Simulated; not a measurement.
## Molecular dynamics of C$_{3}$H$_{4}$AlClO$_{3}$ (part 1 of 2)

- system: C$_{3}$H$_{4}$AlClO$_{3}$, SMILES [OH][Al-]1([Cl])[O]C=CC=[O+]1
- method: RKS BLYP/6-31G*

The geometry comes from this level: PBE0-D4/def2-TZVP. Figures and captions count atoms from 1; the log counts them from 0 in places.

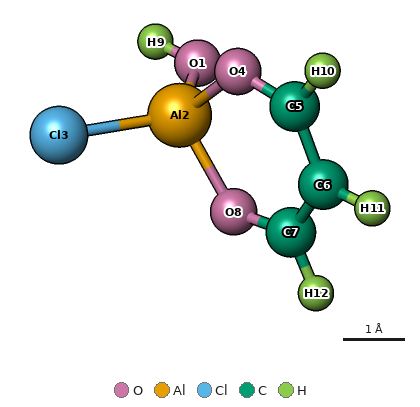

The starting structure (ball-and-stick view, seen at a tilt; atoms are numbered from 1 in the order of the input). Sticks mark near contacts. Bond lengths as drawn: Al–Cl 2.11 Å, Al–O 1.69 to 1.82 Å, C–C 1.39 Å, C–H 1.08 to 1.09 Å, C–O 1.27 Å and H–O 0.95 Å.

## Summary

- outcome: finished
- mean temperature over the second half: 757 K
- trajectory: 20 steps, 10 fs
- ensemble: nvt_langevin
- temperature in the input: 1000 K
- time step: 0.5 fs
- potential energy (last step): −28438.6328 eV
- SCF solution under orbital rotations (last step): stable
- largest force (length of the vector) (last step): 3.528 eV/Å
- dipole moment (last step): 5.34 D
- hardware: 4 threads of Arm Neoverse V2, 23 GiB of memory available, shared host
- wall time: 42 s (CPU time 2.7 min)
- peak memory: 0.72 GiB

## Remarks

So short a trajectory is not equilibrated. The logged temperature at the start can lie below the typed one, since it is counted over all degrees of freedom.

## Input
```yaml
crystal:
  periodic: [false, false, false]
  atoms:
    - {symbol: O, position_ang: [-1.799217, -0.381277, 1.942985]}
    - {symbol: Al, position_ang: [-0.316454, 0.210810, 1.383973]}
    - {symbol: Cl, position_ang: [0.978851, 1.222966, 2.704696]}
    - {symbol: O, position_ang: [-0.574955, 1.229481, -0.099746]}
    - {symbol: C, position_ang: [-0.152858, 0.963344, -1.264919]}
    - {symbol: C, position_ang: [0.575469, -0.163281, -1.623138]}
    - {symbol: C, position_ang: [0.903351, -1.138084, -0.690225]}
    - {symbol: O, position_ang: [0.601954, -1.112578, 0.540681]}
    - {symbol: H, position_ang: [-2.091094, -0.281099, 2.845887]}
    - {symbol: H, position_ang: [-0.399837, 1.698952, -2.035769]}
    - {symbol: H, position_ang: [0.884627, -0.288910, -2.650700]}
    - {symbol: H, position_ang: [1.467161, -2.015425, -1.019926]}
basis:
  gaussian: {orbitals: "6-31G*"}
hamiltonian: {xc: {name: BLYP}}
md: {timestep: 0.5 fs, n_steps: 20, ensemble: nvt_langevin, temperature: 1000, initial_velocities: maxwell_boltzmann, friction: 0.01, seed: 897}
```

Launch command:
```bash
dft run in.yaml --threads 4 --pin off --events-out ev --progress --plain --max-ram 11315MiB
```

## Output
```
Functional definition: BLYP
  name "BLYP"
  cite "Becke, Phys. Rev. A 38, 3098 (1988) doi:10.1103/PhysRevA.38.3098"
  cite "Lee, Yang & Parr, Phys. Rev. B 37, 785 (1988) doi:10.1103/PhysRevB.37.785"
  parameter beta = 0.0042
  parameter a = 0.04918
  parameter b = 0.132
  parameter c = 0.2533
  parameter d = 0.349
  exchange = b88_x(beta = beta)
  correlation = lyp_c(a = a, b = b, c = c, d = d)
1501 factors; their error is unknown
mean field evaluation 1: about -28423.7281 eV, gradient 9.1e1 eV
mean field evaluation 2: about -28355.8669 eV, gradient 1.9e2 eV
mean field evaluation 4: about -28438.8057 eV, gradient 1.0e1 eV
mean field evaluation 8: about -28439.0222 eV, gradient 2.1e-1 eV
mean field evaluation 16: about -28438.9347 eV, gradient 7.8e-4 eV
mean field -28438.93468116 eV, -1045.1115729302 hartree, gradient 1.5e-5 eV, S^2 0.000000; 0 other end points of the search recorded, 0 dependent functions left out
the calculation of the forces begins
reference -28438.93505365 eV, -1045.1115866190 hartree; 38, 38 occupied and 98, 98 virtual orbitals, 1501 factors
md step     0: t =     0.00 fs  T =   916.7 K  F+E_penalty+E_count = -28438.93468116 eV  E_kin = 1.421860 eV  (33 SCF iters)
these checks for a lower state are left out or cut short: starts, cluster_reference, orbital_swaps, neighbouring_geometries, increment
1501 factors; their error is unknown
mean field -28438.92763085 eV, -1045.1113138361 hartree, gradient 1.3e-5 eV, S^2 0.000000; 0 other end points of the search recorded, 0 dependent functions left out
[... from here on the field's lines of each further geometry are left out, up to the last ...]
md step     1: t =     0.50 fs  T =   925.2 K  F+E_penalty+E_count = -28438.92763085 eV  E_kin = 1.435054 eV  (34 SCF iters)
md step     2: t =     1.00 fs  T =   833.1 K  F+E_penalty+E_count = -28438.87782403 eV  E_kin = 1.292230 eV  (34 SCF iters)
md step     3: t =     1.50 fs  T =   757.6 K  F+E_penalty+E_count = -28438.80522847 eV  E_kin = 1.175116 eV  (34 SCF iters)
md step     4: t =     2.00 fs  T =   726.4 K  F+E_penalty+E_count = -28438.72591308 eV  E_kin = 1.126672 eV  (34 SCF iters)
md step     5: t =     2.50 fs  T =   672.1 K  F+E_penalty+E_count = -28438.65317842 eV  E_kin = 1.042570 eV  (34 SCF iters)
md step     6: t =     3.00 fs  T =   688.0 K  F+E_penalty+E_count = -28438.60007365 eV  E_kin = 1.067131 eV  (34 SCF iters)
md step     7: t =     3.50 fs  T =   693.3 K  F+E_penalty+E_count = -28438.57141655 eV  E_kin = 1.075421 eV  (34 SCF iters)
md step     8: t =     4.00 fs  T =   725.4 K  F+E_penalty+E_count = -28438.57256445 eV  E_kin = 1.125131 eV  (34 SCF iters)
md step     9: t =     4.50 fs  T =   699.6 K  F+E_penalty+E_count = -28438.60167130 eV  E_kin = 1.085237 eV  (34 SCF iters)
md step    10: t =     5.00 fs  T =   740.2 K  F+E_penalty+E_count = -28438.65085345 eV  E_kin = 1.148185 eV  (35 SCF iters)
md step    11: t =     5.50 fs  T =   751.1 K  F+E_penalty+E_count = -28438.70364598 eV  E_kin = 1.165081 eV  (35 SCF iters)
md step    12: t =     6.00 fs  T =   790.7 K  F+E_penalty+E_count = -28438.74617287 eV  E_kin = 1.226434 eV  (35 SCF iters)
md step    13: t =     6.50 fs  T =   826.3 K  F+E_penalty+E_count = -28438.76355106 eV  E_kin = 1.281666 eV  (35 SCF iters)
md step    14: t =     7.00 fs  T =   810.8 K  F+E_penalty+E_count = -28438.73798530 eV  E_kin = 1.257597 eV  (35 SCF iters)
md step    15: t =     7.50 fs  T =   789.3 K  F+E_penalty+E_count = -28438.67378834 eV  E_kin = 1.224240 eV  (34 SCF iters)
md step    16: t =     8.00 fs  T =   746.8 K  F+E_penalty+E_count = -28438.59919634 eV  E_kin = 1.158332 eV  (35 SCF iters)
md step    17: t =     8.50 fs  T =   730.6 K  F+E_penalty+E_count = -28438.54952515 eV  E_kin = 1.133178 eV  (35 SCF iters)
md step    18: t =     9.00 fs  T =   690.7 K  F+E_penalty+E_count = -28438.54282549 eV  E_kin = 1.071299 eV  (35 SCF iters)
md step    19: t =     9.50 fs  T =   699.1 K  F+E_penalty+E_count = -28438.57818174 eV  E_kin = 1.084423 eV  (35 SCF iters)
the calculation of the forces begins
reference -28438.63281044 eV, -1045.1004793859 hartree; 38, 38 occupied and 98, 98 virtual orbitals, 1501 factors
1501 factors; their error is unknown
mean field evaluation 192: about -28433.8969 eV, gradient 4.5e1 eV
mean field -28438.63243502 eV, -1045.1004655897 hartree, gradient 1.9e-5 eV, S^2 0.000000; 1 other end points of the search recorded, 0 dependent functions left out
the calculation of the forces begins
reference -28438.63281044 eV, -1045.1004793859 hartree; 38, 38 occupied and 98, 98 virtual orbitals, 1501 factors
md step    20: t =    10.00 fs  T =   748.5 K  F+E_penalty+E_count = -28438.63243502 eV  E_kin = 1.160972 eV  (34 SCF iters)
```

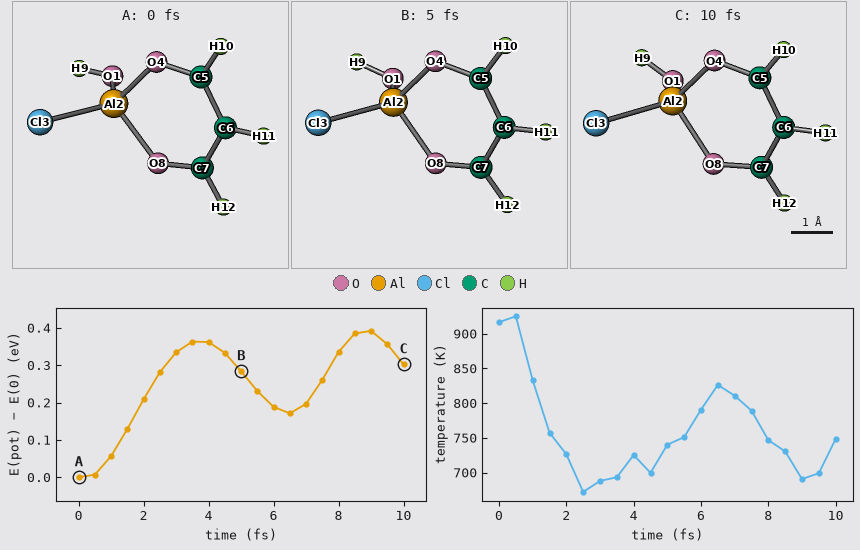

Frames of the molecular dynamics (ball-and-stick, seen at a tilt) above the curves, on which the letters mark them. The trajectory kept here has 21 frames over 10 fs. The temperature starts at 917 K, ranges from 672 to 925 K and averages 757 K over the second half. The potential energy ends 0.302 eV above its first value. After an unweighted best fit of the last frame on the first, the root-mean-square displacement is 0.14 Å, and O1 has moved furthest (0.29 Å).

```
Total energy: -28438.63281044 eV, -1045.1004793859 hartree
Atom 0 at    -1.810849    -0.534825     1.979759 Å, force     0.317470    -0.244737    -0.696491 eV/Å
Atom 1 at    -0.393652     0.226636     1.369204 Å, force     1.454065     0.371843     0.209713 eV/Å
Atom 2 at     1.042534     1.269880     2.699011 Å, force    -0.687482    -0.233860    -0.349224 eV/Å
Atom 3 at    -0.573918     1.259304    -0.154290 Å, force     0.383145     0.521818    -1.028669 eV/Å
Atom 4 at    -0.092133     0.950193    -1.349574 Å, force    -1.023318    -1.427088     3.059626 eV/Å
Atom 5 at     0.526479    -0.249717    -1.621803 Å, force     0.429018    -0.566498    -0.743688 eV/Å
Atom 6 at     0.826164    -1.226153    -0.678442 Å, force    -0.581339     0.654787     1.532680 eV/Å
Atom 7 at     0.628332    -1.098137     0.607008 Å, force     0.179941    -0.510681    -0.706525 eV/Å
Atom 8 at    -2.155755     0.058521     2.644188 Å, force    -0.873550     0.469078     1.047855 eV/Å
Atom 9 at    -0.385700     1.520309    -2.167600 Å, force    -0.540264     1.874158    -1.474717 eV/Å
Atom 10 at     0.636717    -0.514067    -2.661867 Å, force     0.423010    -0.023236    -0.499816 eV/Å
Atom 11 at     1.212503    -2.177572    -0.979593 Å, force     0.519305    -0.885583    -0.350745 eV/Å
Dipole moment:    -0.098395    -0.132064    -1.098801 e Å
```

## Trajectory as extended XYZ (Å, eV, eV/Å), 21 frames, from step=0 to step=20
```
12
Properties=species:S:1:pos:R:3:forces:R:3 step=0 time_fs=0.0 energy=-28438.93468 temperature=916.7
O    -1.7992   -0.3813    1.9430   -0.4779  -0.4147  -0.6381
Al   -0.3165    0.2108    1.3840    0.1076   0.1319   0.2842
Cl    0.9789    1.2230    2.7047    0.3833   0.2970   0.3822
O    -0.5750    1.2295   -0.0997   -0.6954   0.7994   1.0878
C    -0.1529    0.9633   -1.2649    0.1901   0.1280  -1.2163
C     0.5755   -0.1633   -1.6231    0.1503  -0.0531  -0.4693
C     0.9034   -1.1381   -0.6902    0.4661  -0.4219  -1.0662
O     0.6020   -1.1126    0.5407   -0.0507  -0.4832   1.4393
H    -2.0911   -0.2811    2.8459   -0.2743   0.1039   0.8844
H    -0.3998    1.6990   -2.0358   -0.0836   0.2390  -0.2415
H     0.8846   -0.2889   -2.6507    0.1052  -0.0422  -0.3477
H     1.4672   -2.0154   -1.0199    0.1793  -0.2841  -0.0986
12
Properties=species:S:1:pos:R:3:forces:R:3 step=1 time_fs=0.5 energy=-28438.92763 temperature=925.2
O    -1.7983   -0.3892    1.9441   -0.5364  -0.4221  -0.4461
Al   -0.3201    0.2114    1.3834    0.1856   0.2288   0.3101
Cl    0.9818    1.2260    2.7041    0.3235   0.2584   0.3364
O    -0.5758    1.2304   -0.1015   -0.5788   0.7665   0.8240
C    -0.1464    0.9599   -1.2677   -0.3546   1.0184  -1.6192
C     0.5717   -0.1662   -1.6206    0.4105  -0.2473  -0.9699
C     0.8997   -1.1402   -0.6845    0.5474  -0.5268  -1.4478
O     0.6043   -1.1093    0.5431   -0.0574  -0.5343   1.6161
H    -2.0942   -0.2560    2.8452   -0.2346   0.1010   0.7128
H    -0.4069    1.7100   -2.0703    0.1744  -0.4343   0.5311
H     0.8739   -0.2944   -2.6640    0.0061  -0.0265   0.1123
H     1.4536   -2.0235   -1.0321    0.1142  -0.1818   0.0403
12
Properties=species:S:1:pos:R:3:forces:R:3 step=2 time_fs=1.0 energy=-28438.87782 temperature=833.1
O    -1.7978   -0.3969    1.9449   -0.6276  -0.3925  -0.1468
Al   -0.3235    0.2119    1.3828    0.2519   0.3171   0.3338
Cl    0.9849    1.2289    2.7035    0.2672   0.2220   0.2941
O    -0.5763    1.2312   -0.1032   -0.4632   0.7358   0.5667
C    -0.1400    0.9567   -1.2708   -0.8470   1.7202  -1.8536
C     0.5680   -0.1692   -1.6183    0.6511  -0.4424  -1.4441
C     0.8958   -1.1430   -0.6793    0.6192  -0.6102  -1.8236
O     0.6063   -1.1062    0.5453   -0.0614  -0.5851   1.7810
H    -2.0978   -0.2315    2.8457   -0.1536   0.0652   0.4296
H    -0.4145    1.7186   -2.1039    0.3837  -0.9233   1.1336
H     0.8625   -0.2986   -2.6784   -0.0746  -0.0195   0.5516
H     1.4401   -2.0317   -1.0442    0.0544  -0.0875   0.1777
12
Properties=species:S:1:pos:R:3:forces:R:3 step=3 time_fs=1.5 energy=-28438.80523 temperature=757.6
O    -1.7972   -0.4044    1.9457   -0.7675  -0.3174   0.2723
Al   -0.3268    0.2126    1.3818    0.3196   0.4021   0.3640
Cl    0.9881    1.2316    2.7028    0.2112   0.1856   0.2513
O    -0.5766    1.2323   -0.1049   -0.3481   0.7018   0.3150
C    -0.1339    0.9539   -1.2744   -1.2788   2.2361  -1.9069
C     0.5648   -0.1719   -1.6167    0.8655  -0.6377  -1.8894
C     0.8919   -1.1461   -0.6748    0.6875  -0.7021  -2.1622
O     0.6083   -1.1035    0.5474   -0.0650  -0.6242   1.9167
H    -2.1018   -0.2091    2.8487   -0.0233  -0.0156   0.0218
H    -0.4226    1.7230   -2.1329    0.5415  -1.2306   1.5472
H     0.8499   -0.3023   -2.6940   -0.1354  -0.0177   0.9690
H     1.4268   -2.0413   -1.0542   -0.0071   0.0195   0.3012
12
Properties=species:S:1:pos:R:3:forces:R:3 step=4 time_fs=2.0 energy=-28438.72591 temperature=726.4
O    -1.7968   -0.4117    1.9467   -0.9166  -0.2127   0.7015
Al   -0.3304    0.2134    1.3806    0.3902   0.4818   0.3966
Cl    0.9916    1.2341    2.7024    0.1529   0.1492   0.2061
O    -0.5769    1.2334   -0.1072   -0.2447   0.6685   0.1064
C    -0.1284    0.9510   -1.2784   -1.6472   2.6105  -1.8638
C     0.5617   -0.1750   -1.6153    1.0301  -0.8010  -2.2693
C     0.8878   -1.1491   -0.6710    0.7391  -0.8010  -2.4145
O     0.6101   -1.1012    0.5499   -0.0607  -0.6527   1.9951
H    -2.1067   -0.1887    2.8525    0.1188  -0.1233  -0.4010
H    -0.4303    1.7228   -2.1566    0.6589  -1.4086   1.8184
H     0.8353   -0.3067   -2.7086   -0.1647  -0.0230   1.3140
H     1.4130   -2.0507   -1.0630   -0.0559   0.1123   0.4105
12
Properties=species:S:1:pos:R:3:forces:R:3 step=5 time_fs=2.5 energy=-28438.65318 temperature=672.1
O    -1.7966   -0.4192    1.9479   -1.0334  -0.0986   1.0487
Al   -0.3338    0.2141    1.3795    0.4500   0.5539   0.4253
Cl    0.9953    1.2365    2.7018    0.0954   0.1147   0.1622
O    -0.5772    1.2347   -0.1097   -0.1519   0.6358  -0.0616
C    -0.1234    0.9484   -1.2824   -1.9625   2.8814  -1.7646
C     0.5586   -0.1787   -1.6140    1.1454  -0.9209  -2.5492
C     0.8837   -1.1521   -0.6679    0.7641  -0.8933  -2.5808
O     0.6118   -1.0992    0.5528   -0.0457  -0.6779   2.0189
H    -2.1123   -0.1694    2.8546    0.2387  -0.2341  -0.7460
H    -0.4371    1.7192   -2.1754    0.7484  -1.5038   1.9942
H     0.8197   -0.3108   -2.7196   -0.1605  -0.0424   1.5479
H     1.3987   -2.0597   -1.0707   -0.0880   0.1851   0.5050
```
